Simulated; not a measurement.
# Br_C (+1) in a 54-atom cell of SiC (F-43m), part 2 of 2

Aim: the structure, spin and electronic states of Br_C in SiC (F-43m) with charge +1. The model is a cell of 54 host atoms with 1 C taken out and 1 Br put in.

Plane-wave PAW DFT, r2SCAN; relaxation and single points of a defect supercell at fixed charge in a uniform background.

So far: Starting point; Relaxation, r2SCAN.

**3. Single point on the relaxed structure**

Level of this step: plane-wave PAW DFT, r2SCAN; single point of a charged defect supercell on the structure relaxed with r2SCAN; PAW set soft_1.

This run also reports how far each state near the gap is spread.

Contents of qp1.point/input.yaml:

```yaml
crystal:
  checkpoint: "../qp1.relax.run"
  host: checkpoint
total_charge: 1
basis:
  ecutwfc: 500
  xc_grid: 2
hamiltonian:
  xc: r2scan
  pseudopotentials: { kind: paw, paw: { folder: soft_1 } }
kpoints:
  mp_grid: { grid: [2, 2, 2], shift: [0.5, 0.5, 0.5] }
scf:
  occupations: { method: fixed }
  max_iter: 60
output:
  forces: true
  eigenvalues: true
  charged_corrections:
    epsilon: 7.06
    static_epsilon: 10.43
    defect_position: [0.416667, 0.416667, 0.416667]
  eigenstates: { localisation: true }
  populations: true
  band_densities: [{ bands: [v1, v1] }, { bands: [c1, c1] }]
  write_density: true
  write_potential: true
  volumetric_format: npy
  elf: true
checkpoint:
  read: "../qp1.relax.run"
  write: "../qp1.point.run"
  compress: false
  write_wavefunctions: false
  write_every: 100000
```

Started as:

```
> dft run input.yaml --threads 4 --pin off --max-ram 7536MiB --backend cpu --events-out ev --progress --plain --runs-dir out
```

Numbers of over 12 decimals in the logs are rounded to 6 here.

Log:

```text
[...]
crystal.checkpoint: the structure is that of <dir>, a `relax` run, at its step 8: its result, under r2scan at a charge of 1 e; 54 atoms read, 0 with a starting moment; crystal.structure_sha256 for this input is
[...]
Crystal: 54 atoms, lattice volume = 558.142 Å³
Basis set: ecut = 500 eV, 14163 PW (Γ), exchange–correlation on 144×144×144 points (8 copies of the dense FFT grid, shifted against one another)
Bands: 163, of which v1, the nominal top of the filled ones, is band 109 counted from 1 (108 counted from 0)
Symmetry: 1 space group operations
[...]
k-points: 4 of 8 (time reversal used)
[...]
SCF iter   1: F=—  HF=-26611.622622 eV  |F-HF|=—  |Δ(HF+E_count)|=         —  Δρ=1.07e-6  dr2=5.79e-9  dr2_τ=9.29e-11  ethr=8.43e-12  ⟨swp⟩=3.0  Hψ=1530  notcnv=0
[...]
SCF iter   2: F=-26611.622622 eV  HF=-26611.622622 eV  |F-HF|=3.68e-9  |Δ(HF+E_count)|=   5.01e-9  Δρ=7.35e-7  dr2=2.82e-9  dr2_τ=2.09e-11  ethr=2.66e-12  ⟨swp⟩=8.0  Hψ=3295  notcnv=0
SCF 1 converged in 2 iterations: F = -26611.622622 eV  dr2 = 2.82e-9
[...]
SCF converged after 2 iterations
Free energy (F): -26611.622622 eV
[...]
Internal energy: -26611.622622 eV  (E = F + TS)
E sigma→0 (E₀):  -26611.622622 eV
Fermi energy:    11.542439 eV
[...]
--- Forces (eV/Å), atoms counted from 1 ---
  atom   1  Si    -0.00000612     0.00045891     0.00152987
  atom   2  C     -0.00293414    -0.00148617     0.00107331
  [... 7 atoms left out ...]
  atom  10  C     -0.00176202     0.00028147     0.00497160
  [... 11 atoms left out ...]
  atom  22  C      0.00181130    -0.00942801     0.00534531
  [... 3 atoms left out ...]
  atom  26  C      0.00009941    -0.00166061     0.00647933
  atom  27  Si    -0.00354498     0.00281808    -0.01552608
  atom  28  Br     0.00702739     0.00455843    -0.00698836
  atom  29  Si    -0.00735096    -0.00253766     0.01583402
  [... 2 atoms left out ...]
  atom  32  C     -0.00772240    -0.00577138     0.00268412
  atom  33  Si     0.01234278     0.01233952     0.00349235
  [... 10 atoms left out ...]
  atom  44  C     -0.00644152    -0.01202661     0.00535262
  atom  45  Si     0.00707268     0.01766240     0.00249680
  [... 9 atoms left out ...]
  max |Σ_I F_I| component: 4.56e-3 eV/Å
--- Charged-cell corrections in eV (Makov–Payne, q = +1.000 e, ε = 7.060 of the electrons, 10.430 with the ions) ---
[...]
E_corr1          = +0.357746  (monopole, q²α_M/2εL)
  F Makov-Payne    = n/a  (the rows are of the electrons' constant alone; dft place-levels tells what screens the charge)
[...]
--- Band table (eV) ---
[...]
[... further k-points left out ...]
--- Löwdin populations: 54 sites ---
  site symbol       q [e]
     0     Si      2.9416
     1      C      4.9714
  [... 7 atoms left out ...]
     9      C      4.9696
  [... 11 atoms left out ...]
    21      C      4.9696
  [... 3 atoms left out ...]
    25      C      4.9699
    26     Si      3.0267
    27     Br      6.6416
    28     Si      3.0251
  [... 2 atoms left out ...]
    31      C      4.9669
    32     Si      3.0230
  [... 10 atoms left out ...]
    43      C      4.9669
    44     Si      3.0224
  [... 9 atoms left out ...]
  spilling = 0.011261 (of n_electrons = 218.000000)
--- Band densities, each state counted as filled ---
  window                                       electrons  max residual (eV)  cut levels
  bands: [v1, v1]                               2.000000             1.8e-9           0
  bands: [c1, c1]                               2.000000             6.8e-5           0
```

Elapsed: 13 s, on 4 threads of Intel Xeon Platinum 8375C at 2.90GHz (Ice Lake), shared host; peak memory 2.5 GiB; 49 s of CPU time.

States next to the filling edge at the first k-point, on the run's own zero (eigenstates.tsv). The participation number counts the atoms that a state is spread over, of 54; bands count from 0.

```
spin  band  energy (eV)  occupation  participation  largest share on  share
both   103        8.840        2.00           33.0               C54   0.06
both   104        8.950        2.00           41.9                C2   0.04
both   105        8.951        2.00           41.9                C8   0.04
both   106        9.463        2.00           36.4               C42   0.04
both   107        9.464        2.00           36.4               C50   0.04
both   108       11.542        2.00           31.4              Si27   0.08
both   109       12.041        0.00           30.8              Si29   0.10
both   110       12.053        0.00           31.0              Si45   0.09
both   111       12.531        0.00           22.7              Si27   0.14
both   112       13.049        0.00           42.2              Br28   0.05
both   113       13.051        0.00           42.1              Br28   0.05
```

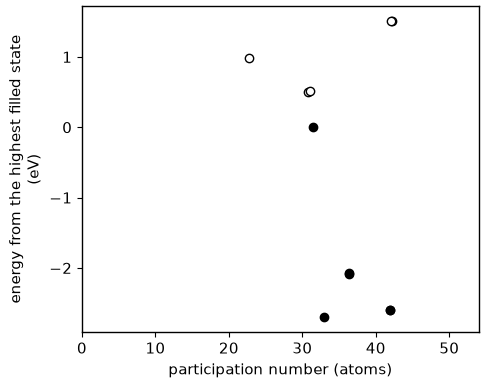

States next to the filling edge at the first k-point: energy against spread. Filled marks are occupied, open marks empty.

Under r2SCAN at the first k-point of a 2×2×2 shifted mesh, the highest filled state is spread over 31 of 54 atoms, and the lowest empty one, 0.50 eV above it, is spread over 31 of 54 atoms.

Valence electrons by atom (Löwdin), nearest atoms first, with the excess over far atoms of the same element, which can also hold differences between inequivalent host sites (the log counts sites from 0):

```
atom  distance from the centre (Å)  electrons  excess
Br28                          0.01      6.642       -
Si45                          2.33      3.022   0.076
Si33                          2.33      3.023   0.076
Si29                          2.34      3.025   0.078
Si27                          2.35      3.027   0.080
 C26                          3.10      4.970   0.001
 C44                          3.10      4.967  -0.002
 C32                          3.10      4.967  -0.002
```

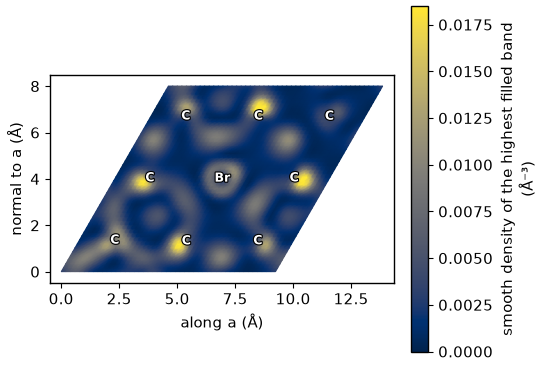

Smooth density of the highest filled band in the ac plane at fractional y = 0.417, through the centre, with atoms of C and Br within 0.45 Å of it.

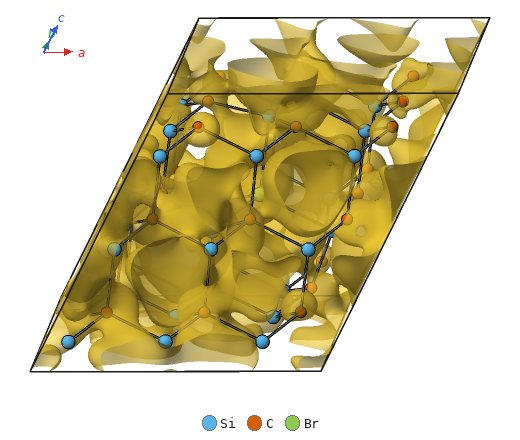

Surface of smooth density of the highest filled band = 0.0035 Å⁻³, which holds about 70 % of the integral of its size.

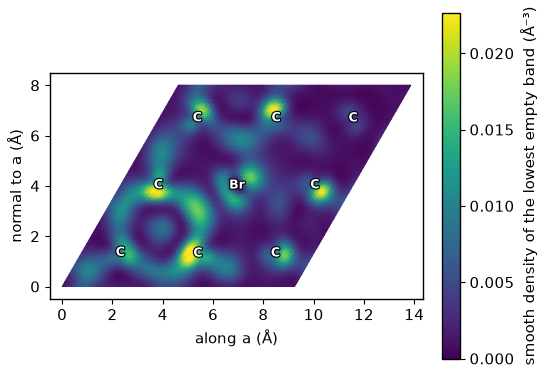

Smooth density of the lowest empty band in the ac plane at fractional y = 0.417, through the centre, with atoms of C and Br within 0.45 Å of it.

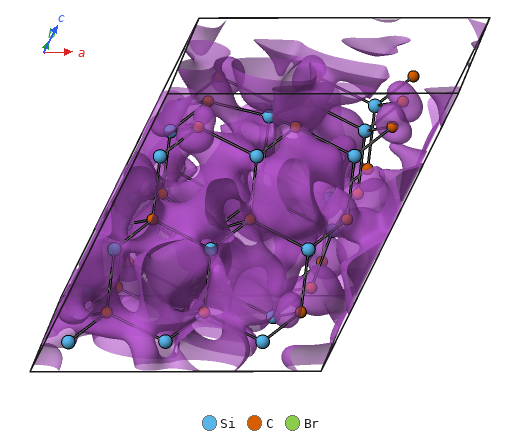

Surface of smooth density of the lowest empty band = 0.0034 Å⁻³, which holds about 70 % of the integral of its size.

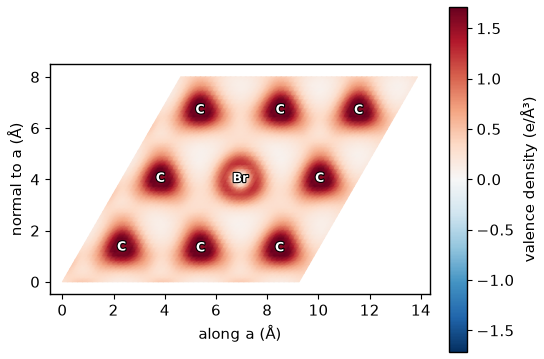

Valence density in the ac plane at fractional y = 0.417, through the centre, with atoms of C and Br within 0.45 Å of it. It is the smooth field of the valence electrons, not physical close to the nuclei.

From the caveats of place-levels on the r2SCAN run of this state at a 2×2×2 shifted mesh, each cut to its opening words:

- charge +1: it parts from the run at its places by a charge that spreads by about 1.8 Å along one vector (1.3 Å or more is wide), by its potential at epsilon 7.06, taken [...]
- charge +1: its alignment with the host at atomic sites is doubtful: the mean over the far sites moves by -0.1701 eV from their farther parts to their nearer, more than [...]

**4. Summary of results**

```json
{
  "charge": "+1",
  "total moment": "none, the run has no spin polarisation",
  "energy gained in the first finished relaxation of this state as set up": "12.73 eV, from the randomly displaced start",
  "largest displacement from the ideal sites": "0.47 Å",
  "neighbours of Br28": "Si 2.33, Si 2.33, Si 2.34, Si 2.35, C 3.10, C 3.10, C 3.10, C 3.11, C 3.11, C 3.11, C 3.11, C 3.11, C 3.11, C 3.11 Å",
  "move of Br28 off its site": "0.01 Å",
  "highest filled state at the first k-point": "spread over 31 of 54 atoms",
  "lowest empty state at the first k-point": "0.50 eV above it, spread over 31 of 54 atoms"
}
```

**Reading.** At charge +1 the cell relaxes by 12.73 eV from its start (a figure that depends in part on that start) in its first finished relaxation; after the last one (r2SCAN) atoms stand up to 0.47 Å from the ideal sites; at the first k-point the highest filled state is spread over 31 of 54 atoms and the lowest empty one lies 0.50 eV above it. place-levels (r2SCAN) holds charge +1 at 0 μB (lowest) and 2 μB (0.47 eV over the lowest), and puts (+2/+1) at 1.20 eV and (+1/0) at 1.98 eV (with band filling) (no change of the lowest state) above the valence top, with a gap of 1.71 eV. The energy fell by 12.726 eV from the randomly displaced start; against the sites as typed, Si27 ends farthest off, by 0.47 Å, once the mean shift is taken out. Against a neutral run at the same places, place-levels reads the difference in charge as wide (1.81 Å where it is widest against the cell, wide from 1.31 Å); the carrier so read can be that of either run. What this leaves open: r2SCAN makes the gap too small and tends to spread out bound carriers.

[Logs are printed without paths, hosts, clocks, repeated set-up lines and the standing remarks that a program may print on its own settings, such as how far it seeks lower states.]

[Hosts, paths, dates, database ids (printed as entryN), source tags and the programs' standing remarks are cut or masked in the printed files.]

[A defect's name tells the site on which it was built; relaxed atoms can leave that site.]

[For some hosts the program warned that the k-mesh of the response run may be too coarse for force constants and the static dielectric constant; such warnings are not shown here.]
